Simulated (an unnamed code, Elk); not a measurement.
## Energy-loss spectra of ScF (model structure) at finite momentum

What would EELS show for ScF (model structure) at finite q? The cell was made here by substitution or stacking, whether or not such a phase is known. It was built so: All Cl replaced by F and Y replaced by Sc in the R-3m structure of YCl. The cell is first relaxed with the unnamed code.

Calculated with Elk 11.2.3 (patched build); DFT, PBE, all-electron APW+lo, Dirac cores, scalar-relativistic bands, RPA, finite momentum transfer.

**1. Starting point**

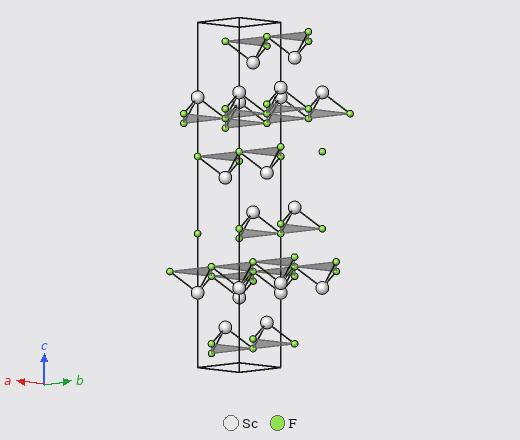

The cell as given, from a free direction (scandium white, fluorine green). 1×2×1 cells are drawn. This picture shows the conventional cell, with its axes. Bonds to atoms that aren't drawn are left out. Some periodic images of atoms are drawn too.

**2. Relaxation**

Spectra hang on bond lengths, so the cell is first brought to its minimum.

This step: DFT, PBE, plane-wave PAW, default files, scalar-relativistic, relaxation (unnamed code).

input.yaml reads:

```yaml
crystal:
  lattice:
    - [1.5002774827, 0.8661856085, 7.33685788]
    - [-1.5002774827, 0.8661856085, 7.33685788]
    - [0.0, -1.7323712169, 7.33685788]
  atoms:
    - { symbol: Sc, position: [0.78317, 0.78317, 0.78317] }
    - { symbol: Sc, position: [0.21683, 0.21683, 0.21683] }
    - { symbol: F, position: [0.6117, 0.6117, 0.6117] }
    - { symbol: F, position: [0.3883, 0.3883, 0.3883] }
kpoints:
  mp_grid: { grid: [9, 9, 9] }
scf:
  occupations: { method: fermi_dirac, width: 0.05 }
hamiltonian:
  xc: pbe
output:
  forces: true
  stress: true
relax:
  f_tol: 0.02
  max_steps: 50
  cell: {}
```

Launch:

```
dft run input.yaml --threads 2 --pin off --max-ram 5120MiB --backend cpu --events-out ev --progress --plain --runs-dir out
```

Numbers of over 12 decimals in the logs are rounded to 6 here.

The program printed:

```text
[...]
cell:  # Å, volume = 68.7983 Å³
    - [1.658486, 0.957527, 7.220442]
    - [-1.658486, 0.957527, 7.220442]
    - [0, -1.915054, 7.220442]
  atoms:
    - { symbol: Sc, position: [0.774491, 0.774491, 0.774491] }
    - { symbol: Sc, position: [0.225509, 0.225509, 0.225509] }
    - { symbol: F, position: [0.608730, 0.608730, 0.608730] }
    - { symbol: F, position: [0.391270, 0.391270, 0.391270] }
[key lines of the parts left out:]
SCF converged after 5 iterations
Free energy (F): -5892.668306 eV
Fermi energy:    8.473166 eV
P = ⅓ Tr σ = 0.0082 GPa (0.082 kbar)
```

It took 38 s on 2 threads of Intel Xeon Platinum 8488C (Sapphire Rapids), shared host; peak memory 0.48 GiB; 72 s of CPU time.

Relaxation path:

| step | energy less that of the first step (eV) | largest force component (eV/Å) | pressure (GPa) | volume (Å³) |
| --- | --- | --- | --- | --- |
| 1 | 0.0000 | 3.3570 | 14.70 | 57.21 |
| 2 | -0.9380 | 0.4801 | 3.17 | 64.91 |
| 3 | -1.0360 | 0.3141 | 1.46 | 67.25 |
| 4 | -1.0759 | 0.0905 | 0.62 | 66.93 |
| 5 | -1.0819 | 0.0387 | 0.33 | 66.36 |
| 6 | -1.0812 | 0.0633 | -0.59 | 66.60 |
| 7 | -1.0824 | 0.0108 | 0.01 | 66.39 |
| 8 | -1.0835 | 0.0049 | 0.00 | 66.08 |
| 9* | -1.1695 | 0.0014 | 1.94 | 66.08 |
| 10 | -1.1803 | 0.0163 | 0.31 | 67.85 |
| 11 | -1.1793 | 0.0030 | 0.02 | 68.36 |
| 12 | -1.1786 | 0.0021 | -0.01 | 68.60 |
| 13* | -1.1860 | 0.0024 | 0.04 | 68.60 |
| 14 | -1.1856 | 0.0027 | 0.00 | 68.80 |
| 15* | -1.1861 | 0.0027 | 0.01 | 68.80 |

Relaxation steps marked * repeat the geometry before them on a plane-wave basis chosen anew for their cell, so energy and pressure can jump there. Relaxation step 6 was tried and not accepted.

Forces are held to the 12 operations that the run works with; a distortion that breaks them can't arise in this run.

| conventional cell, symmetrised | before | after | change |
| --- | --- | --- | --- |
| a (Å) | 3.001 | 3.317 | +10.5 % |
| b (Å) | 3.001 | 3.317 | +10.5 % |
| c (Å) | 22.011 | 21.661 | -1.6 % |
| volume (Å³/atom) | 14.30 | 17.20 | +20.3 % |

The atoms that moved most (Å, as changes of fractional coordinates times the final cell):

| atom | dx | dy | dz | length |
| --- | --- | --- | --- | --- |
| Sc1 | 0.000 | 0.000 | -0.188 | 0.188 |
| Sc2 | 0.000 | 0.000 | 0.188 | 0.188 |
| F4 | 0.000 | 0.000 | 0.064 | 0.064 |
| F3 | 0.000 | 0.000 | -0.064 | 0.064 |

The relaxation ends with a largest force component of 0.0027 eV/Å and a pressure of 0.01 GPa.

**3. Ground state**

The self-consistent density comes first; it also tells whether there is a gap, which decides the occupations and the need for a Drude term.

This step: DFT, PBE, all-electron APW+lo, Dirac cores, scalar-relativistic bands, ground state (Elk 11.2.3 (patched build)).

elk.in reads:

```
tasks
  0
  120

xctype
  20

nempty
  8

lorbcnd
  .true.

rgkmax
  7.0

swidth
  0.0018375

maxscl
  100

epsengy
  1e-05

sppath
  './'

avec
  3.134083709129 1.809464073160 13.644657173117
  -3.134083709129 1.809464073160 13.644657173117
  0.000000000000 -3.618928146226 13.644657173130

atoms
  2
  'Sc.in'
  2
  0.774490986300 0.774490986300 0.774490986300   0.000 0.000 0.000
  0.225509013700 0.225509013700 0.225509013700   0.000 0.000 0.000
  'F.in'
  2
  0.608730220500 0.608730220500 0.608730220500   0.000 0.000 0.000
  0.391269779500 0.391269779500 0.391269779500   0.000 0.000 0.000

ngridk
  7 7 7

vkloff
  0.2500 0.5000 0.6250
```

Launch:

```
OMP_NUM_THREADS=2 elk
```

The program printed:

```text
┌─────────────────────────┐
│ Elk code version 11.2.3 │
└─────────────────────────┘

All units are atomic (Hartree, Bohr, etc.)

┌─────────────────────────────────────────────────┐
│ Ground-state run starting from atomic densities │
└─────────────────────────────────────────────────┘

Lattice vectors :
   3.134083709       1.809464073       13.64465717
  -3.134083709       1.809464073       13.64465717
   0.000000000      -3.618928146       13.64465717

Reciprocal lattice vectors :
   1.002395898      0.5787335415      0.1534956193
[...]
valence                     :    36.00000000
 interstitial                :    4.668710037
 muffin-tins (core leakage)
  species : 1 (Sc)
[...]
species : 2 (F)
   atom 1                    :    8.817700137     ( -0.2897945661E-06)
   atom 2                    :    8.817700137     ( -0.2897945661E-06)
 total in muffin-tins        :    55.33128996
 total calculated charge     :    59.99872829
 total charge                :    60.00000000
 error                       :   0.1271713200E-02

┌──────────────────────────────┐
│ Self-consistent loop stopped │
└──────────────────────────────┘

Wrote STATE.OUT
[key lines of the parts left out:]
total energy                :     -1728.4331916943
```

Read-outs, printed or worked out from the files:

```
total energy           : -1728 Ha
Fermi energy           : 5.192 eV
DOS at the Fermi level : 6.666 states/eV/cell
```

There are states at the Fermi level within the smearing, so the occupations stay smeared.

**4. Loss at finite momentum**

At finite momentum transfer the loss function −Im 1/ε shows plasmons and single-particle transitions.

This step: DFT, PBE, all-electron APW+lo, Dirac cores, scalar-relativistic bands, RPA, finite momentum transfer (Elk 11.2.3 (patched build)).

elk.in, as its differences from that of step 3:

```diff
@@ -1,4 +1,12 @@
 tasks
-  0
-  120
+  320
+
+fxctype
+  1
+
+gmaxrf
+  1.5
+
+vecql
+  0.142857142857 0.000000000000 0.000000000000
 
@@ -17,9 +25,7 @@
 swidth
-  0.0018375
+  0.0036749
 
-maxscl
-  100
-
-epsengy
-  1e-05
+wplot
+  400 100 0
+  0.0 1.10248
```

Launch:

```
OMP_NUM_THREADS=2 elk
```

The program printed:

```text
┌─────────────────────────────────┐
│ Elk code version 11.2.3 started │
└─────────────────────────────────┘

Info(readinput): the functional depends on the density's gradient
 muffin-tin radial points multiplied by    2.00000
 (not where nrmtscf is given)

┌────────────────────┐
│ Current task : 320 │
└────────────────────┘
Info(checkmt): changed muffin-tin radius of species 1 (Sc) from   2.4000 to   2.2393
Info(checkmt): changed muffin-tin radius of species 2 (F) from   2.0000 to   1.8661

Info(findsymcrys): atomic basis shift (lattice) :
  0.5000000000      0.5000000000      0.5000000000
See GEOMETRY.OUT for new atomic positions

Info(tddftlr):
 Dielectric tensor written to EPSILON_TDDFT.OUT
 Inverse written to EPSINV_TDDFT.OUT
 q-vector (lattice coordinates) :
  0.1428571429       0.000000000       0.000000000
 q-vector length :   0.1668000730

┌──────────────────┐
│ Elk code stopped │
└──────────────────┘
```

This step gave:

```
centre of weight of the strongest loss peak in the window : 12.89 eV
```

The loss function −Im 1/ε(q,E), q = 0.32 Å⁻¹ has structure finer than the step of the table below, so its rows give means over 1 eV, whole bins alone (the curve runs from 0.075 to 24 eV). Peaks (eV: height): 1.0: 0.340, 6.6: 0.852, 12.9: 1.52.

|q| = 0.32 Å⁻¹. The momentum lies along (0.86, 0.50, 0.13); shown as far as the bands summed reach, 24 eV; sum at mesh points, not converged in k. Loss function −Im 1/ε(q,E), q = 0.32 Å⁻¹ against energy loss; means over each step:

| energy loss (eV) | loss function −Im 1/ε(q,E), q = 0.32 Å⁻¹ |
| --- | --- |
| 1 | 0.137 |
| 2 | 0.0792 |
| 3 | 0.141 |
| 4 | 0.223 |
| 5 | 0.278 |
| 6 | 0.431 |
| 7 | 0.404 |
| 8 | 0.334 |
| 9 | 0.278 |
| 10 | 0.320 |
| 11 | 0.471 |
| 12 | 0.991 |
| 13 | 1.44 |
| 14 | 0.848 |
| 15 | 0.708 |
| 16 | 0.640 |
| 17 | 0.584 |
| 18 | 0.567 |
| 19 | 0.576 |
| 20 | 0.393 |
| 21 | 0.338 |
| 22 | 0.361 |
| 23 | 0.461 |

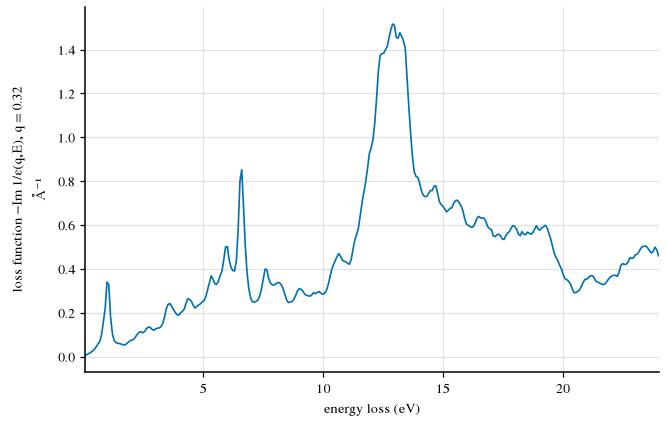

Loss function −Im 1/ε(q,E), q = 0.32 Å⁻¹, plotted against energy loss.

**5. Summary of results**

```yaml
centre_of_weight_of_the_strongest_loss_peak_in_the_window: 12.9 eV
```

What this shows: At q = 0.32 Å⁻¹ the loss function has distinct maxima near 6.0 eV, 6.6 eV, 12.9 eV and 19.3 eV. Heights and fine structure depend on the k-mesh and the broadening typed. The window ends at 24 eV, and stronger loss can lie above it. Besides steps told in other documents, this task had 3 runs with a known fault of program or setting; those not told in a step above aren't shown.

[Machine, clock and banner lines and Python warnings are left out of the logs.]

[Logs are printed without paths, hosts, clocks, repeated set-up lines and the standing remarks that a program may print on its own settings, such as how far it seeks lower states.]

[Hosts, paths, dates, database ids (printed as entryN), source tags and the programs' standing remarks are cut or masked in the printed files.]
